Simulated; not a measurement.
# CHBFNS: a few dozen steps of dynamics

Aim: follow CHBFNS for 30 steps with a Langevin thermostat (1500 K) and see how far bonds stretch and how energy moves between motion and potential.

Program: an electronic-structure code, Gaussian basis. Level of theory: r2SCAN/6-31G* with rVV10 dispersion. These are calculated values, not measurements.

## Step 1: The geometry

The structure was relaxed beforehand with PBE0-D4 in a triple-zeta def2 set.

6 atoms, charge 0, spin multiplicity 1.

Atoms are counted from 1 here; the program's logs count them from 0.

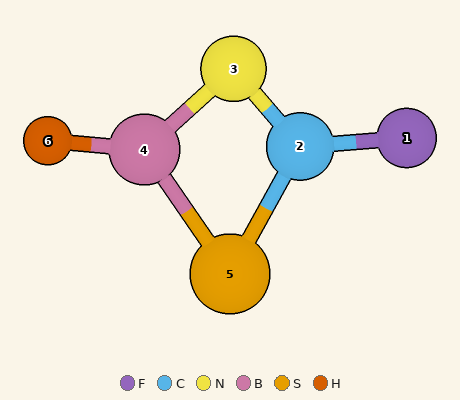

The geometry (fluorine purple, carbon blue, nitrogen yellow, boron pink, sulfur amber, hydrogen orange); atoms are numbered from 1 in the order of the file.

## Step 2: Dynamics

File in.yaml:

```yaml
crystal:
  periodic: [false, false, false]
  atoms:
    - {symbol: F, position_ang: [0.990271, -1.943888, -0.335719]}
    - {symbol: C, position_ang: [0.404410, -0.799847, -0.138769]}
    - {symbol: N, position_ang: [-0.636071, -0.599340, 0.564238]}
    - {symbol: B, position_ang: [-0.528851, 0.815678, 0.214917]}
    - {symbol: S, position_ang: [1.006983, 0.711825, -0.859834]}
    - {symbol: H, position_ang: [-1.194740, 1.751572, 0.509067]}
basis:
  gaussian: {orbitals: "6-31G*"}
magnetization: {spin_polarized: true, initial_magnetization: 0}
hamiltonian: {xc: {name: r2SCAN}, dispersion: rvv10}
md: {timestep: 0.5 fs, n_steps: 30, ensemble: nvt_langevin, temperature: 1500, initial_velocities: maxwell_boltzmann, friction: 0.01, seed: 604}
```

Launch:

```sh
$ dft run in.yaml --threads 2 --pin off --events-out ev --progress --plain --max-ram 4352MiB
```

Log:

```text
Functional definition: r2SCAN+rVV10
  name "r2SCAN+rVV10"
  cite "Furness, Kaplan, Ning, Perdew & Sun, J. Phys. Chem. Lett. 11, 8208 (2020) doi:10.1021/acs.jpclett.0c02405"
  cite "Furness, Kaplan, Ning, Perdew & Sun, J. Phys. Chem. Lett. 11, 9248 (2020) doi:10.1021/acs.jpclett.0c03077"
  cite "Vydrov & Van Voorhis, J. Chem. Phys. 133, 244103 (2010) doi:10.1063/1.3521275"
  cite "Sabatini, Gorni & de Gironcoli, Phys. Rev. B 87, 041108(R) (2013) doi:10.1103/PhysRevB.87.041108"
  cite "Ning et al., Phys. Rev. B 106, 075422 (2022) doi:10.1103/PhysRevB.106.075422"
  parent "r2scan"
  parameter k0 = 0.174
  parameter k1 = 0.065
  parameter a1 = 4.9479
  exchange = r2scan_x(k0 = k0, k1 = k1, a1 = a1)
  correlation = r2scan_c + rvv10(11.95, 0.0093)
858 factors; their error is unknown
mean field evaluation 1: about -16759.6620 eV, gradient 3.7e1 eV
mean field evaluation 2: about -16721.7658 eV, gradient 9.1e1 eV
mean field evaluation 4: about -16764.9497 eV, gradient 6.9e0 eV
mean field evaluation 8: about -16765.1904 eV, gradient 1.9e-1 eV
mean field evaluation 16: about -16765.1228 eV, gradient 1.7e-4 eV
mean field -16765.12284303 eV, -616.1069006730 hartree, gradient 7.9e-5 eV, S^2 0.000000; 0 other end points of the search recorded, 0 dependent functions left out
the calculation of the forces begins
reference -16765.12284943 eV, -616.1069009080 hartree; 22, 22 occupied and 59, 59 virtual orbitals, 858 factors
md step     0: t =     0.00 fs  T =  1250.0 K  F+E_penalty+E_count = -16765.12284303 eV  E_kin = 0.969450 eV  (34 SCF iters)
these checks for a lower state are left out or cut short: starts, cluster_reference, orbital_swaps, neighbouring_geometries, increment
858 factors; their error is unknown
mean field -16765.08708862 eV, -616.1055867226 hartree, gradient 1.7e-5 eV, S^2 0.000000; 0 other end points of the search recorded, 0 dependent functions left out
the calculation of the forces begins
reference -16765.08709501 eV, -616.1055869574 hartree; 22, 22 occupied and 59, 59 virtual orbitals, 858 factors
md step     1: t =     0.50 fs  T =  1235.3 K  F+E_penalty+E_count = -16765.08708862 eV  E_kin = 0.958016 eV  (36 SCF iters)
these checks for a lower state are left out or cut short: starts, cluster_reference, orbital_swaps, neighbouring_geometries, increment
858 factors; their error is unknown
mean field evaluation 32: about -16764.9820 eV, gradient 1.8e-5 eV
mean field -16764.98201114 eV, -616.1017251966 hartree, gradient 1.8e-5 eV, S^2 0.000000; 0 other end points of the search recorded, 0 dependent functions left out
the calculation of the forces begins
reference -16764.98201753 eV, -616.1017254314 hartree; 22, 22 occupied and 59, 59 virtual orbitals, 858 factors
md step     2: t =     1.00 fs  T =  1082.0 K  F+E_penalty+E_count = -16764.98201114 eV  E_kin = 0.839182 eV  (36 SCF iters)
[... from here on, the SCF cycles and remarks between the steps are left out ...]
md step     3: t =     1.50 fs  T =   954.0 K  F+E_penalty+E_count = -16764.83085103 eV  E_kin = 0.739857 eV  (35 SCF iters)
md step     4: t =     2.00 fs  T =   753.6 K  F+E_penalty+E_count = -16764.68515413 eV  E_kin = 0.584427 eV  (35 SCF iters)
md step     5: t =     2.50 fs  T =   719.5 K  F+E_penalty+E_count = -16764.61274266 eV  E_kin = 0.558012 eV  (36 SCF iters)
md step     6: t =     3.00 fs  T =   736.7 K  F+E_penalty+E_count = -16764.64868846 eV  E_kin = 0.571384 eV  (36 SCF iters)
md step     7: t =     3.50 fs  T =   871.4 K  F+E_penalty+E_count = -16764.75782369 eV  E_kin = 0.675835 eV  (36 SCF iters)
md step     8: t =     4.00 fs  T =   924.4 K  F+E_penalty+E_count = -16764.87290990 eV  E_kin = 0.716955 eV  (35 SCF iters)
md step     9: t =     4.50 fs  T =  1010.7 K  F+E_penalty+E_count = -16764.95575227 eV  E_kin = 0.783889 eV  (36 SCF iters)
md step    10: t =     5.00 fs  T =   990.1 K  F+E_penalty+E_count = -16764.98797914 eV  E_kin = 0.767854 eV  (35 SCF iters)
md step    11: t =     5.50 fs  T =   966.3 K  F+E_penalty+E_count = -16764.96650896 eV  E_kin = 0.749447 eV  (36 SCF iters)
md step    12: t =     6.00 fs  T =   866.9 K  F+E_penalty+E_count = -16764.90668185 eV  E_kin = 0.672304 eV  (35 SCF iters)
md step    13: t =     6.50 fs  T =   770.5 K  F+E_penalty+E_count = -16764.82722190 eV  E_kin = 0.597538 eV  (36 SCF iters)
md step    14: t =     7.00 fs  T =   731.7 K  F+E_penalty+E_count = -16764.74177158 eV  E_kin = 0.567448 eV  (35 SCF iters)
md step    15: t =     7.50 fs  T =   698.7 K  F+E_penalty+E_count = -16764.65581598 eV  E_kin = 0.541911 eV  (37 SCF iters)
md step    16: t =     8.00 fs  T =   556.9 K  F+E_penalty+E_count = -16764.57619909 eV  E_kin = 0.431925 eV  (37 SCF iters)
md step    17: t =     8.50 fs  T =   451.2 K  F+E_penalty+E_count = -16764.51095371 eV  E_kin = 0.349909 eV  (37 SCF iters)
md step    18: t =     9.00 fs  T =   424.9 K  F+E_penalty+E_count = -16764.46694490 eV  E_kin = 0.329518 eV  (35 SCF iters)
md step    19: t =     9.50 fs  T =   435.2 K  F+E_penalty+E_count = -16764.44633920 eV  E_kin = 0.337539 eV  (37 SCF iters)
md step    20: t =    10.00 fs  T =   396.0 K  F+E_penalty+E_count = -16764.44657402 eV  E_kin = 0.307135 eV  (38 SCF iters)
md step    21: t =    10.50 fs  T =   479.8 K  F+E_penalty+E_count = -16764.46933032 eV  E_kin = 0.372103 eV  (36 SCF iters)
md step    22: t =    11.00 fs  T =   574.5 K  F+E_penalty+E_count = -16764.50753488 eV  E_kin = 0.445594 eV  (36 SCF iters)
md step    23: t =    11.50 fs  T =   635.5 K  F+E_penalty+E_count = -16764.55403012 eV  E_kin = 0.492833 eV  (37 SCF iters)
md step    24: t =    12.00 fs  T =   793.5 K  F+E_penalty+E_count = -16764.60436832 eV  E_kin = 0.615416 eV  (38 SCF iters)
md step    25: t =    12.50 fs  T =   944.8 K  F+E_penalty+E_count = -16764.65005570 eV  E_kin = 0.732773 eV  (38 SCF iters)
md step    26: t =    13.00 fs  T =   940.0 K  F+E_penalty+E_count = -16764.67597285 eV  E_kin = 0.729045 eV  (38 SCF iters)
md step    27: t =    13.50 fs  T =  1033.5 K  F+E_penalty+E_count = -16764.66908917 eV  E_kin = 0.801551 eV  (37 SCF iters)
md step    28: t =    14.00 fs  T =   946.0 K  F+E_penalty+E_count = -16764.62119374 eV  E_kin = 0.733716 eV  (37 SCF iters)
md step    29: t =    14.50 fs  T =   846.1 K  F+E_penalty+E_count = -16764.53470367 eV  E_kin = 0.656189 eV  (37 SCF iters)
these checks for a lower state are left out or cut short: starts, cluster_reference, orbital_swaps, neighbouring_geometries, increment
858 factors; their error is unknown
mean field -16764.43091060 eV, -616.0814726250 hartree, gradient 2.0e-5 eV, S^2 0.000000; 0 other end points of the search recorded, 0 dependent functions left out
the calculation of the forces begins
reference -16764.43091718 eV, -616.0814728669 hartree; 22, 22 occupied and 59, 59 virtual orbitals, 858 factors
858 factors; their error is unknown
mean field evaluation 256: about -16764.4934 eV, gradient 6.0e-1 eV
mean field -16764.43091060 eV, -616.0814726250 hartree, gradient 2.6e-5 eV, S^2 0.000000; 1 other end points of the search recorded, 0 dependent functions left out
the calculation of the forces begins
reference -16764.43091718 eV, -616.0814728669 hartree; 22, 22 occupied and 59, 59 virtual orbitals, 858 factors
md step    30: t =    15.00 fs  T =   829.8 K  F+E_penalty+E_count = -16764.43091060 eV  E_kin = 0.643584 eV  (36 SCF iters)
Total energy: -16764.43091718 eV, -616.0814728669 hartree
Atom 0 at     0.986653    -1.949043    -0.244407 Å, force    -0.571507     0.911068    -0.296855 eV/Å
Atom 1 at     0.304058    -0.788095    -0.162846 Å, force     2.299948    -0.331198    -0.347917 eV/Å
Atom 2 at    -0.685284    -0.638402     0.614949 Å, force    -1.132528     2.033479    -0.161500 eV/Å
Atom 3 at    -0.653183     0.851596     0.387825 Å, force     3.224310    -5.039612    -2.195754 eV/Å
Atom 4 at     1.012616     0.710978    -0.949829 Å, force    -2.217865    -0.550380     1.480998 eV/Å
Atom 5 at    -1.174559     1.591631     0.977552 Å, force    -1.602358     2.976643     1.521027 eV/Å
Dipole moment:    -0.109896     0.293041     0.003556 e Å
```

It took 5 min on 2 threads of Arm Neoverse N1, shared host.

## Step 3: Frames and traces

Every 2 steps, with energies from the start:

```
time (fs)  T (K)  potential (meV)  B4–H6 (Å)
      0.0   1250              0.0      1.186
      1.0   1082            140.8      1.094
      2.0    754            437.7      1.033
      3.0    737            474.2      1.033
      4.0    924            249.9      1.090
      5.0    990            134.9      1.176
      6.0    867            216.2      1.263
      7.0    732            381.1      1.330
      8.0    557            546.6      1.378
      9.0    425            655.9      1.401
     10.0    396            676.3      1.395
     11.0    575            615.3      1.360
     12.0    794            518.5      1.304
     13.0    940            446.9      1.229
     14.0    946            501.6      1.149
     15.0    830            691.9      1.080
```

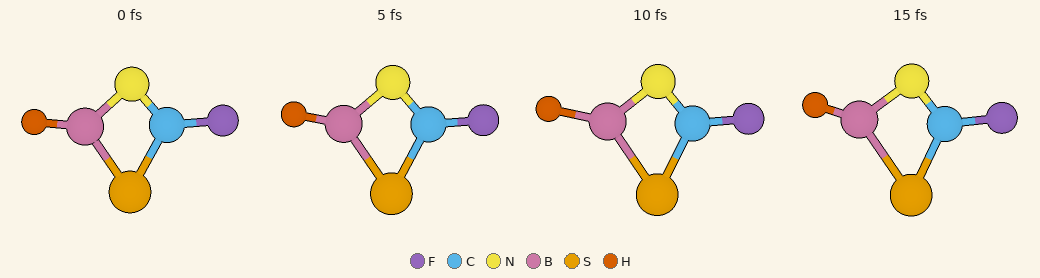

Four frames; sticks are those of the first frame.

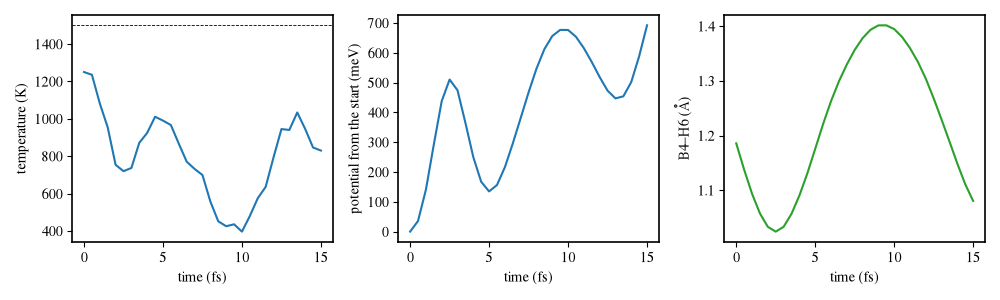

Temperature (the set value dashed), potential energy and the bond that swings most.

Positions (Å) and forces (eV/Å) at 15.0 fs:

```xyz
6

F     0.987   -1.949   -0.244   -0.572    0.911   -0.297
C     0.304   -0.788   -0.163    2.300   -0.331   -0.348
N    -0.685   -0.638    0.615   -1.133    2.033   -0.162
B    -0.653    0.852    0.388    3.224   -5.040   -2.196
S     1.013    0.711   -0.950   -2.218   -0.550    1.481
H    -1.175    1.592    0.978   -1.602    2.977    1.521
```

## Step 4: Results

| quantity | value |
| --- | --- |
| length | 30 steps of 0.5 fs |
| temperature, first and last frame | 1250, 830 K |
| temperature, second half | mean 687 K, from 396 to 1034 K |
| swing of the potential | 692 meV |
| range of B4–H6 | 1.024 to 1.402 Å |

**Reading.** From 1250 K at the start the temperature swings between 396 and 1250 K: with 6 atoms it has no steady value yet; starting near a minimum, about half of the kinetic energy flows into the potential. The first value differs from the one set because the log counts other degrees of freedom than the draw of velocities did. B4–H6 swings most, by 0.38 Å; no bond breaks. A run of 15 fs gives no averages.
